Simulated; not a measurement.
# Vibrational modes of NaLaS₂

NaLaS₂, trigonal, space group R3̄m (No. 166), a = 4.152 Å and c = 19.159 Å. The arrows show how the atoms move in one of the vibrations at the zone centre; half a period later all arrows turn round. Modes computed with LDA by linear response (a plane-wave cutoff of 420 eV and 9 × 9 × 9 k-points), at the computed lattice constants.

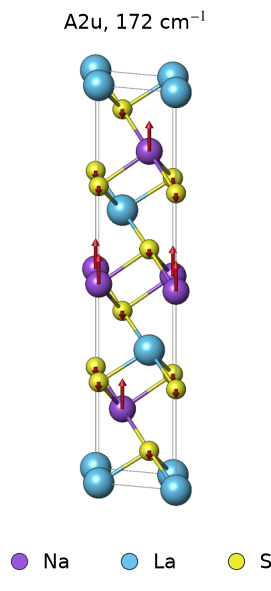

The A2u mode at 172 cm⁻¹: Na has 79 % of the kinetic energy.

The run says nothing on whether this crystal structure is the stable one.

Cost of the run (DFPT phonons, LDA, NaLaS2, 4 atoms, k-mesh 9×9×9, cutoff 420 eV): 74 s of wall time on 4 threads of Arm Neoverse V2, shared host.
